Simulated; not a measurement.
# H on ZnS (001), part 2 of 3

This session takes ZnS and sets out to cut and relax a (001) slab, then compare the adsorption sites of H.

DFT r2SCAN, scalar-relativistic, plane waves, PAW. Earlier steps stand in the parts before.

**4. Start: H, top (S)**

With the adsorbate the run is spin-polarised.

File input.yaml:

```yaml
crystal:
  lattice:
    - [3.8067217544, 0.0, 0.0]
    - [-1.9033608772, 3.2967177444, 0.0]
    - [0.0, 0.0, 29.1541671632]
  atoms:
    - { symbol: S, position: [0.3333333333, 0.6666666667, 0.291553518] }
    - { symbol: Zn, position: [0.6666666667, 0.3333333333, 0.3184987043] }
    - { symbol: S, position: [0.6666666667, 0.3333333333, 0.398669168] }
    - { symbol: Zn, position: [0.3333333333, 0.6666666667, 0.4256143543] }
    - { symbol: S, position: [0.3333333333, 0.6666666667, 0.5128607671] }
    - { symbol: Zn, position: [0.6666666667, 0.3333333333, 0.5344344914] }
    - { symbol: S, position: [0.6666666667, 0.3333333333, 0.622272602] }
    - { symbol: Zn, position: [0.3333333333, 0.6666666667, 0.6083335117] }
    - { symbol: H, position: [0.6666666667, 0.3333333333, 0.6689211648], spin: 1.0 }
basis:
  ecutwfc: 500
kpoints:
  mp_grid: { grid: [9, 9, 1] }
hamiltonian:
  xc: r2scan
scf:
  occupations: { method: gaussian, width: 0.05 }
output:
  forces: true
  eigenvalues: true
  populations: true
  write_density: true
  write_potential: true
  elf: true
  volumetric_format: npy
magnetization:
  spin_polarized: true
relax:
  adjacent_minimum: "off"
  f_tol: 0.03
  max_steps: 70
  constraints: [{ sites: [0, 1, 2, 3] }]
efield:
  axis: 3
  dipole_correction: true
  ramp_width: 0.04
```

The run is started by

```
$ dft run input.yaml --threads 4 --pin off --max-ram 10240MiB --backend cpu --events-out ev --progress --plain --runs-dir out
```

The log of the run:

```text
Warning: RAYON_NUM_THREADS=4 ignored (pool sized by the plan → 4); use --threads N
Engine: dft, x86_64-unknown-linux-gnu
Pseudopotentials: kind: paw
Pseudopotential: S, paw, valence charge 6, recommended cutoff 500 eV (meta_gga), S.paw
Pseudopotential: Zn, paw, valence charge 12, recommended cutoff 500 eV (meta_gga), Zn.paw
Pseudopotential: H, paw, valence charge 1, recommended cutoff 500 eV (meta_gga), H.paw
Functional definition: r2SCAN
  parameter k0 = 0.174
  parameter k1 = 0.065
  parameter a1 = 4.9479
  exchange = r2scan_x(k0 = k0, k1 = k1, a1 = a1)
  correlation = r2scan_c
Crystal: 9 atoms, lattice volume = 365.876 Å³
Basis set: ecut = 500 eV, 9185 PW (Γ), exchange–correlation on 120×120×864 points (64 copies of the dense FFT grid, shifted against one another)
Bands: 46, of which v1, the nominal top of the filled ones, is band 37 counted from 1 (36 counted from 0)
Symmetry: 6 space group operations
k-points: 12 of 81 (time reversal used)
Non-local potential: S, projectors of the file, l = 0: 2, l = 1: 2, l = 2: 2
Non-local potential: Zn, projectors of the file, l = 0: 2, l = 1: 2, l = 2: 3, l = 3: 1
Non-local potential: H, projectors of the file, l = 0: 2, l = 1: 1
PAW form: soft (Blöchl's): semilocal exchange-correlation on the pseudo side does not see the compensation charge
PAW frozen core: S, regenerated for the run's functional (the file was generated under x = pbe(κ = 0.804, μ = 0.2195149727645171), c = pbe(β = 0.06672455060314922))
PAW frozen core: Zn, regenerated for the run's functional (the file was generated under x = pbe(κ = 0.804, μ = 0.2195149727645171), c = pbe(β = 0.06672455060314922))
PAW one-centre angular grid: S, 302 points (default); XC on 160 Gauss nodes
PAW one-centre angular grid: Zn, 590 points (default); XC on 261 of its mesh's 2673 points in the sphere
PAW one-centre angular grid: H, 302 points (default); XC on 160 Gauss nodes
Initial density: superposition of atomic densities (neutral atoms: chi_scale 0, normalization atom)
Starting moments: Σ|m| = 1 μB on 1 of 9 sites
Initial wavefunctions: pseudopotential atomic-orbital guess
Functional: x = r2scan, c = r2scan; τ floored in thin density (d = 2e-4 eV/Å³)
SCF iter   1: F=—  HF=-16946.309487 eV  |F-HF|=—  |Δ(HF+E_count)|=         —  Δρ=1.75e-2 (↑1.52e-2 ↓1.75e-2)  dr2=1.27e1  dr2_τ=3.78e-2  dr2_m=1.28e-1  M=0.925 μB ∫|m|=1.002 μB  β_m=0.30  ethr=3.10e-3  p=-0.000 e·Å  D=-8.67e-7 V/Å  ΔV_dip=0.00 eV  dr2_dipole=4.54e0  V_vac-E_F(+/−)=3.72/3.72 eV  ⟨swp⟩=12.6  Hψ=6333  notcnv=0  defer=6
efield: sawtooth ramp at fractional position 0.9602 (placed from the atoms, in the widest stretch of the axis that holds none; the zero of the levels goes with the place), width 0.0400; the density the first Hamiltonian is built on has a dipole p = -0.000 e·Å; the dipole correction subtracts the counter field D = -8.67e-7 V/Å, which shifts the + side's vacuum level by +0.00 eV against the − side's; the planar-averaged density in the ramp window peaks in size at 1.9e-6 e/Å³
preconditioner: auto → Resta (q_TF=auto, 2.086 Å⁻¹)  ε∞=3.3  [insulator: Δε(μ)=0.065 eV  Ē_g=10.931 eV  σ=0.050 eV  W_gap=0.64  n_scr=60 (ndim 8)  ℏωp=16.6 eV  f_vac=0.538  D(μ)=1.75/eV (n_scr^D=8)  ε∞_Penn≈3.3  vacuum switching on, ρ_ref=8.7e-3 e/Å³]
spin=Collinear: Resta preconditioning applied to the charge; magnetization (m = ρ↑ − ρ↓) channel mixes plain (no charge-response kernel on spin).
SCF iter   2: F=—  HF=-16944.880006 eV  |F-HF|=—  |Δ(HF+E_count)|=    1.43e0  Δρ=1.35e-2 (↑1.06e-2 ↓1.35e-2)  dr2=1.88e1  dr2_τ=2.24e-2  dr2_m=7.67e-2  M=0.954 μB ∫|m|=1.001 μB  β_m=0.30  ethr=3.10e-3  p=0.404 e·Å  D=2.00e-1 V/Å  ΔV_dip=-5.83 eV  dr2_dipole=9.97e0  V_vac-E_F(+/−)=2.16/7.99 eV  ⟨swp⟩=4.8  Hψ=2511  notcnv=0  defer=71  κ⁻¹=1.0e0(r=1)
SCF iter   3: F=—  HF=-16945.262213 eV  |F-HF|=—  |Δ(HF+E_count)|=   3.82e-1  Δρ=1.13e-2 (↑9.67e-3 ↓1.13e-2)  dr2=5.82e0  dr2_τ=1.19e-2  dr2_m=4.66e-2  M=0.959 μB ∫|m|=1.021 μB  β_m=0.30  ethr=3.10e-3  p=0.149 e·Å  D=7.35e-2 V/Å  ΔV_dip=-2.14 eV  dr2_dipole=2.48e0  V_vac-E_F(+/−)=3.51/5.65 eV  ⟨swp⟩=3.2  Hψ=1605  notcnv=0  defer=73  κ⁻¹=3.9e-3(r=2)
SCF iter   4: F=—  HF=-16944.596545 eV  |F-HF|=—  |Δ(HF+E_count)|=   6.66e-1  Δρ=5.50e-3 (↑4.53e-3 ↓5.50e-3)  dr2=2.42e-1  dr2_τ=5.00e-3  dr2_m=3.02e-2  M=0.981 μB ∫|m|=1.043 μB  β_m=0.30  ethr=3.10e-3  p=0.334 e·Å  D=1.65e-1 V/Å  ΔV_dip=-4.82 eV  dr2_dipole=1.98e-2  V_vac-E_F(+/−)=2.71/7.53 eV  ⟨swp⟩=3.4  Hψ=2048  notcnv=0  defer=78  κ⁻¹=6.1e-4(r=3)
SCF iter   5: F=—  HF=-16944.654838 eV  |F-HF|=—  |Δ(HF+E_count)|=   5.83e-2  Δρ=3.93e-3 (↑3.11e-3 ↓3.93e-3)  dr2=7.65e-2  dr2_τ=3.65e-4  dr2_m=1.85e-2  M=0.988 μB ∫|m|=1.052 μB  β_m=0.30  ethr=3.32e-4  p=0.328 e·Å  D=1.62e-1 V/Å  ΔV_dip=-4.73 eV  dr2_dipole=2.01e-3  V_vac-E_F(+/−)=2.61/7.34 eV  ⟨swp⟩=3.0  Hψ=1654  notcnv=0  defer=82  κ⁻¹=3.1e-4(r=4)
SCF iter   6: F=—  HF=-16944.694719 eV  |F-HF|=—  |Δ(HF+E_count)|=   3.99e-2  Δρ=2.01e-3 (↑2.01e-3 ↓2.01e-3)  dr2=1.09e-2  dr2_τ=1.71e-4  dr2_m=1.17e-2  M=0.999 μB ∫|m|=1.067 μB  β_m=0.30  ethr=1.05e-4  p=0.331 e·Å  D=1.64e-1 V/Å  ΔV_dip=-4.77 eV  dr2_dipole=2.75e-3  V_vac-E_F(+/−)=2.56/7.34 eV  ⟨swp⟩=3.2  Hψ=2187  notcnv=0  defer=79  κ⁻¹=1.2e-5(r=5)
SCF iter   7: F=—  HF=-16944.711490 eV  |F-HF|=—  |Δ(HF+E_count)|=   1.68e-2  Δρ=1.54e-3 (↑1.54e-3 ↓1.51e-3)  dr2=2.28e-2  dr2_τ=9.83e-5  dr2_m=7.10e-3  M=0.999 μB ∫|m|=1.073 μB  β_m=0.30  ethr=1.49e-5  p=0.319 e·Å  D=1.58e-1 V/Å  ΔV_dip=-4.60 eV  dr2_dipole=1.04e-2  V_vac-E_F(+/−)=2.64/7.24 eV  ⟨swp⟩=2.0  Hψ=2098  notcnv=0  defer=79  κ⁻¹=2.9e-6(r=6)
SCF iter   8: F=—  HF=-16944.720429 eV  |F-HF|=—  |Δ(HF+E_count)|=   8.94e-3  Δρ=1.20e-3 (↑1.20e-3 ↓1.11e-3)  dr2=3.24e-3  dr2_τ=5.66e-5  dr2_m=4.38e-3  M=1.003 μB ∫|m|=1.078 μB  β_m=1.20  ethr=1.49e-5  p=0.328 e·Å  D=1.62e-1 V/Å  ΔV_dip=-4.73 eV  dr2_dipole=1.68e-3  V_vac-E_F(+/−)=2.60/7.33 eV  ⟨swp⟩=2.2  Hψ=1807  notcnv=0  defer=71
Mixer restart at iter 8: flushing history
spin-set hold released at iteration 8 (site moments contracting): the magnetisation degrees of freedom join the quasi-Newton model from the next iteration; the mixer history was flushed
SCF iter   9: F=—  HF=-16944.733783 eV  |F-HF|=—  |Δ(HF+E_count)|=   1.34e-2  Δρ=3.01e-4 (↑3.01e-4 ↓2.87e-4)  dr2=7.30e-3  dr2_τ=1.57e-5  dr2_m=1.23e-4  M=1.007 μB ∫|m|=1.095 μB  β_m=1.20  ethr=4.44e-6  p=0.320 e·Å  D=1.58e-1 V/Å  ΔV_dip=-4.62 eV  dr2_dipole=3.63e-3  V_vac-E_F(+/−)=2.63/7.25 eV  ⟨swp⟩=3.1  Hψ=2983  notcnv=0  defer=74  κ⁻¹=1.0e0(r=1)
SCF iter  10: F=—  HF=-16944.733921 eV  |F-HF|=—  |Δ(HF+E_count)|=   1.38e-4  Δρ=2.07e-4 (↑1.94e-4 ↓2.07e-4)  dr2=1.29e-3  dr2_τ=3.84e-6  dr2_m=4.75e-5  M=1.013 μB ∫|m|=1.098 μB  β_m=1.20  ethr=4.44e-6  p=0.326 e·Å  D=1.61e-1 V/Å  ΔV_dip=-4.69 eV  dr2_dipole=6.29e-4  V_vac-E_F(+/−)=2.60/7.30 eV  ⟨swp⟩=2.0  Hψ=1151  notcnv=0  defer=74  κ⁻¹=3.1e-2(r=2)
SCF iter  11: F=—  HF=-16944.734184 eV  |F-HF|=—  |Δ(HF+E_count)|=   2.63e-4  Δρ=1.25e-4 (↑1.24e-4 ↓1.25e-4)  dr2=2.75e-4  dr2_τ=6.95e-7  dr2_m=1.43e-6  M=1.012 μB ∫|m|=1.099 μB  β_m=1.20  ethr=1.77e-6  p=0.323 e·Å  D=1.60e-1 V/Å  ΔV_dip=-4.66 eV  dr2_dipole=7.00e-5  V_vac-E_F(+/−)=2.61/7.27 eV  ⟨swp⟩=2.0  Hψ=1741  notcnv=0  defer=74  κ⁻¹=1.1e-3(r=3)
SCF iter  12: F=—  HF=-16944.734456 eV  |F-HF|=—  |Δ(HF+E_count)|=   2.72e-4  Δρ=6.65e-5 (↑6.65e-5 ↓6.59e-5)  dr2=1.80e-4  dr2_τ=2.65e-7  dr2_m=6.56e-7  M=1.011 μB ∫|m|=1.099 μB  β_m=1.20  ethr=3.76e-7  p=0.322 e·Å  D=1.59e-1 V/Å  ΔV_dip=-4.64 eV  dr2_dipole=7.24e-5  V_vac-E_F(+/−)=2.62/7.26 eV  ⟨swp⟩=2.0  Hψ=1949  notcnv=0  defer=74  κ⁻¹=3.5e-4(r=4)
SCF iter  13: F=-16944.734519 eV  HF=-16944.734521 eV  |F-HF|=1.13e-6  |Δ(HF+E_count)|=   6.44e-5  Δρ=2.95e-5 (↑2.72e-5 ↓2.95e-5)  dr2=1.47e-5  dr2_τ=3.93e-8  dr2_m=6.89e-8  M=1.011 μB ∫|m|=1.099 μB  ethr=3.08e-8  p=0.322 e·Å  D=1.59e-1 V/Å  ΔV_dip=-4.65 eV  dr2_dipole=4.73e-6  V_vac-E_F(+/−)=2.62/7.27 eV  ⟨swp⟩=24.9  Hψ=13515  notcnv=0
SCF 1 converged in 13 iterations: F = -16944.734519 eV  dr2 = 1.47e-5
relax step   1: F+E_penalty+E_count = -16944.73451946 eV  Δ(F+E_penalty+E_count) = +0.000e0 eV  max|allowed force component| = 2.612e0 eV/Å  Δτ_max = 0.0000 Å  (13 SCF iters, dr2 threshold 2.25e-5 eV, accepted)
[... from here on, the SCF cycles and remarks between the steps are left out, and one step in 2 is shown ...]
relax step   2: F+E_penalty+E_count = -16945.05287080 eV  Δ(F+E_penalty+E_count) = -3.184e-1 eV  max|allowed force component| = 1.360e0 eV/Å  Δτ_max = 0.1930 Å  (8 SCF iters, dr2 threshold 1.00e-4 eV, accepted)
relax step   4: F+E_penalty+E_count = -16945.59151313 eV  Δ(F+E_penalty+E_count) = -1.446e-1 eV  max|allowed force component| = 9.716e-1 eV/Å  Δτ_max = 0.1948 Å  (18 SCF iters, dr2 threshold 1.00e-4 eV, accepted)
relax step   6: F+E_penalty+E_count = -16945.76264434 eV  Δ(F+E_penalty+E_count) = -6.805e-2 eV  max|allowed force component| = 1.220e-1 eV/Å  Δτ_max = 0.1950 Å  (14 SCF iters, dr2 threshold 1.00e-4 eV, accepted)
relax step   8: F+E_penalty+E_count = -16945.78193918 eV  Δ(F+E_penalty+E_count) = -1.616e-3 eV  max|allowed force component| = 3.040e-2 eV/Å  Δτ_max = 0.0535 Å  (20 SCF iters, accepted)
relax step   9: F+E_penalty+E_count = -16945.78203792 eV  Δ(F+E_penalty+E_count) = -9.873e-5 eV  max|allowed force component| = 6.200e-3 eV/Å  Δτ_max = 0.0102 Å  (17 SCF iters, accepted)
[... 2 lines left out ...]
efield: sawtooth ramp at fractional position 0.9602 (kept from the solve that this one continues, or follows in the run), width 0.0400; the density the first Hamiltonian is built on has a dipole p = 0.319 e·Å; the dipole correction subtracts the counter field D = 1.58e-1 V/Å, which shifts the + side's vacuum level by -4.60 eV against the − side's; the planar-averaged density in the ramp window peaks in size at 2.3e-6 e/Å³
[... 1 line left out ...]
spin=Collinear: LDOS preconditioning applied to the charge; magnetization (m = ρ↑ − ρ↓) channel mixes plain (no charge-response kernel on spin).
[... 1 line left out ...]
SCF 10 converged in 2 iterations: F = -16945.782038 eV  dr2 = 3.71e-9
WARN: The output density's exchange-correlation potential varies sharply where the density is thin. Do not read a vacuum level from v_tot or v_xc, or from such a field of the output density. On a cell that repeats whose density bears no net charge and no dipole along the vacuum's axis use v_es (v_loc + v_h of the components); under efield.dipole_correction with no amplitude use v_es + v_field, which holds any external_charges[].barrier, or the levels of the report's work_function block, which leave it out; under a non-zero efield.amplitude the vacuum is tilted and has no level; on a cell that repeats and bears such a dipole with no correction it is tilted too, and efield.dipole_correction with no amplitude gives each side of its ramp a level where efield: is served; in a cell that repeats whose density bears a net charge (total_charge, or a fill off its count) it is curved and has none; of a slab under crystal.periodic whose density bears no net charge use v_es, which has a level on each side, short of where the two are joined; of another it falls or rises all the way out and has none; of a slab beside external_charges read slab_vacuum_level instead, which it has where they leave it neutral. The grid or the basis barely resolves most such structure, and the values can differ between equally converged runs; as a rule a tighter scf.convergence.dr2_threshold does not remove it. Where the density itself ripples (under the LDA too) a higher basis.ecutwfc lessens it. The files hold the spikes' plane waves up to the density's cutoff. Files: v_tot_of_output_density and the like, and their columns of v_z.tsv (output.write_potential); v_xc_of_output_density and the like, and their columns of v_comp_z.tsv (output.write_potential_components). Measured: with its Gaussian average of σ = 0.25 Å subtracted twice, the exchange-correlation potential is over 0.1 eV at 3769 of the grid points where the equally averaged density (valence and model cores) is under 1e-3 e/Å³, and 0.796 eV at the most among them, at an averaged density of 9.4e-4 e/Å³. The input density's (outcome.potential() and, of a run that writes arrays, v_tot and v_xc) is over 0.1 eV, so measured, at 1812 points of its own thin density, 0.803 eV at the most. See output.write_potential in the manual, Limitations
SCF converged after 2 iterations
Stability not checked: this state was not tested for a lower state beside it, because the mixer in use, unlike msr1, does not test its closes by its own steps (another_mixer; see scf.mixing.algorithm and scf.lower_state_search)
Magnetization: 0.2898 μB (36.6449 up, 36.3551 down)
Absolute magnetization: 0.3045 μB (∫|ρ↑−ρ↓|, with the PAW one-centre terms)
Spin contamination: 0.0005 ħ² per cell (⟨S²⟩ above its minimum at these occupations)
Per-site moments (μB) at R_I (Å): [(0.07194691537801491, 0.9627690235093411), (0.011065501528326922, 0.9627690235093411), (0.008515092633504985, 0.9627690235093408), (0.0029917237797296927, 0.9627690235093408), (0.018716173983717138, 0.9639036680640466), (0.004783111099400245, 0.9639036680640466), (0.0037090503162983137, 0.5685777499020678), (0.02349531273181414, 1.013115962438138), (0.006140462925635793, 0.5685777499020678)]
Free energy (F): -16945.782038 eV
Harris-Foulkes:  -16945.782038 eV  (|F-HF|=3.06e-9)
Internal energy: -16945.776132 eV  (E = F + TS)
E sigma→0 (E₀):  -16945.779085 eV
Entropy (-TS):   -0.005906 eV (-0.656 meV/atom)
Fermi energy:    -0.162432 eV
Dipole field:    D = 0.157715 V/Å  (p = 0.318893 e·Å, saw-weighted, corrected)
Work function:   Φ+ = 2.9096 eV   Φ− = 7.5076 eV
Levels:          The Fermi level and band energies are counted from a zero that moves with the ramp; work functions are not
--- Per-component energies (eV) ---
  E_band       = -476.983069
  E_kinetic    = 957.387262
  E_local      = -68325.719703  (includes V_loc(G=0)·N_el)
  E_nonlocal   = 2587.404517
  E_hartree    = 33267.531622
  E_xc         = -867.388237
  E_vxc        = -599.774717  (∫ρ·V_xc dr)
  E_paw        = -9839.383928  (= ΣΔE_a)
  E_vpaw       = -1663.755076  (= ΣTr[D̂ρ^β])
  E_aug_tail   = -0.000696  (compensation charges beyond the density's cutoff)
  E_vtau       = 30.535986  (kinetic-family band-sum trace: ∫τ·v_τ [+ j·A + Jᵃ·Aᵃ] dr)
  E_efield     = 0.025147  (sawtooth field / dipole correction)
  E_vefield    = 1.878062  (∫n·V_field dr)
  E_ewald      = 25275.537425
  E_core_change = -1.169542  (= ΣΔE_core)
  E_smearing   = -0.005906  (= −TS)
  E_closure    = 0.000000  (closes the sum)
  Σ components = -16945.782038   (vs F -16945.782038, Δ=0.00e0)
--- Forces (eV/Å), atoms counted from 1 ---
  atom   1  S      0.00000000     0.00000000     0.19424031
  atom   2  Zn    -0.00000000    -0.00000000    -0.61569178
  atom   3  S      0.00000000     0.00000000     0.84964517
  atom   4  Zn    -0.00000000     0.00000000    -0.42766333
  atom   5  S      0.00000000     0.00000000     0.00287989
  atom   6  Zn     0.00000000    -0.00000000    -0.00252615
  atom   7  S      0.00000000     0.00000000    -0.00619459
  atom   8  Zn     0.00000000     0.00000000     0.00331223
  atom   9  H     -0.00000000     0.00000000     0.00198429
  max |Σ_I F_I| component: 1.40e-5 eV/Å
--- Band table (eV; the first three rows and the last of 24) ---
[... 4 lines left out ...]
--- Relaxed structure (9 steps of the walk, 9 accepted, 0 SCFs on fresh bases) ---
  F+E_penalty+E_count = -16945.78203792 eV   max|allowed force component| = 6.200e-3 eV/Å
  atoms:
    - { symbol: S, position: [0.33333333333333326, 0.6666666666666665, 0.291553518] }
    - { symbol: Zn, position: [0.6666666666666666, 0.33333333333333326, 0.3184987043] }
    - { symbol: S, position: [0.6666666666666666, 0.33333333333333326, 0.398669168] }
    - { symbol: Zn, position: [0.33333333333333326, 0.6666666666666665, 0.4256143543] }
    - { symbol: S, position: [0.33333333333333326, 0.6666666666666665, 0.5079530601331671] }
    - { symbol: Zn, position: [0.6666666666666666, 0.33333333333333326, 0.5351772851551005] }
    - { symbol: S, position: [0.6666666666666666, 0.33333333333333326, 0.6591167948373102] }
    - { symbol: Zn, position: [0.33333333333333326, 0.6666666666666665, 0.6215151979832474] }
    - { symbol: H, position: [0.6666666666666666, 0.33333333333333326, 0.7063954667018506] }
--- Löwdin populations: 9 sites ---
  site symbol       q [e]    m [muB]
     0      S      6.9184     0.1180
     1     Zn     10.6806     0.0032
     2      S      7.0967     0.0131
     3     Zn     10.7025     0.0016
     4      S      7.0728     0.0219
     5     Zn     10.8582     0.0153
     6      S      6.7015     0.0183
     7     Zn     11.0595     0.0561
     8      H      0.8993     0.0114
  spilling = 0.013842 (of n_electrons = 73.000000)
```

Run time: 4.3 min. Hardware: 4 threads of Intel Xeon 6975P-C (Granite Rapids), shared host; peak memory 2 GiB.

The steps of the relaxation:

| step | energy from step 1 (eV/cell) | largest force component (eV/Å) |
| --- | --- | --- |
| 1 | 0.0000 | 2.6120 |
| 2 | -0.3184 | 1.3597 |
| 3 | -0.7124 | 0.9748 |
| 4 | -0.8570 | 0.9716 |
| 5 | -0.9601 | 0.8211 |
| 6 | -1.0281 | 0.1220 |
| 7 | -1.0458 | 0.0903 |
| 8 | -1.0474 | 0.0304 |
| 9 | -1.0475 | 0.0062 |

Step 1 is the start.

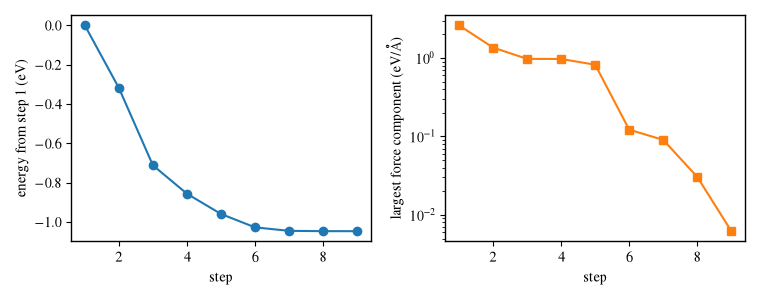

Energy and largest force along the relaxation.

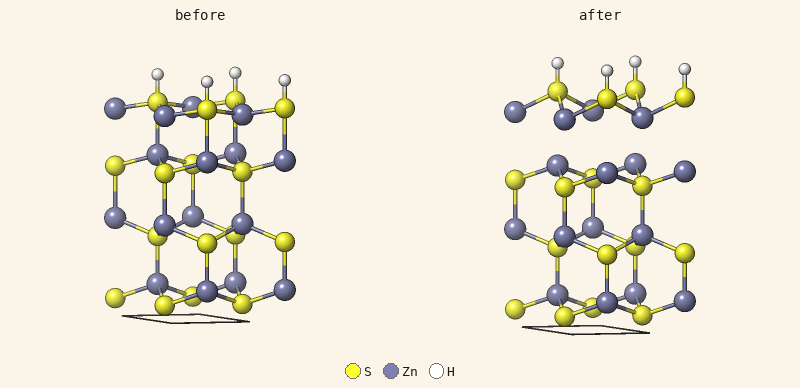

The structure before (left) and after (right) the relaxation, drawn at the same scale.

From the log: work function 2.91 eV (top face), 7.51 eV (bottom face); dipole along +c 0.319 e·Å per cell.

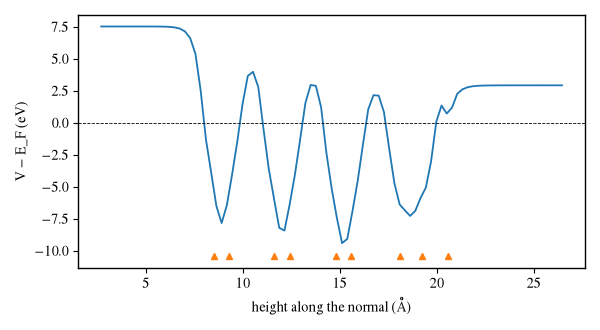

Plane-averaged electrostatic potential energy of an electron across the slab, counted from the Fermi level; triangles mark the atomic planes. The flat parts are the vacuum levels.

By site:

```tsv
atom	moment in the atom's sphere (μB)	Löwdin electrons
S1	0.07	6.92
Zn2	0.01	10.68
S3	0.01	7.10
Zn4	0.00	10.70
S5	0.02	7.07
Zn6	0.00	10.86
S7	0.00	6.70
Zn8	0.02	11.06
H9	0.01	0.90
```

The Löwdin counts miss 1.01 of the 73 electrons, which the atomic orbitals do not span, so they are no charges.

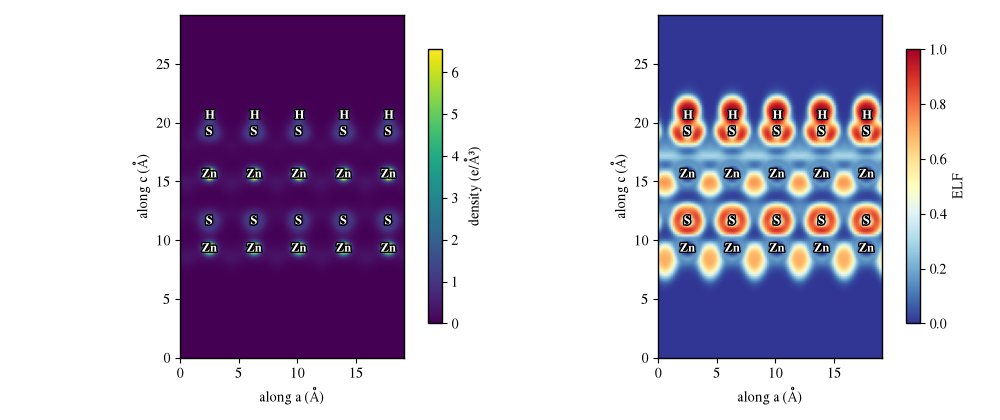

Density (left) and ELF (right) in a lattice plane of the grid's cell (edges 3.81 and 29.15 Å, at 0.333 of the third edge), which holds Zn and S and H. Only atoms in the plane are labelled; the density scale stops at 6.55 e/Å³. Both are smooth fields of the valence electrons: close to the nuclei they are not physical.

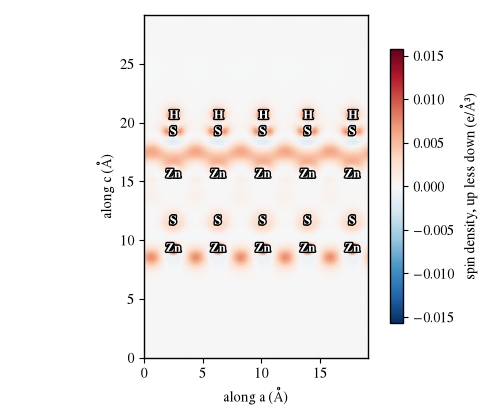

Spin density in a lattice plane of the grid's cell (edges 3.81 and 29.15 Å, at 0.333 of the third edge), which holds Zn and S and H.

The highest ELF values outside the cores: 1.00 at H; 0.94 beside S, off the lines to its neighbours, 0.9 Å from S; 0.93 on the S–Zn line, 0.8 Å from S.

[end of part 2 of 3]
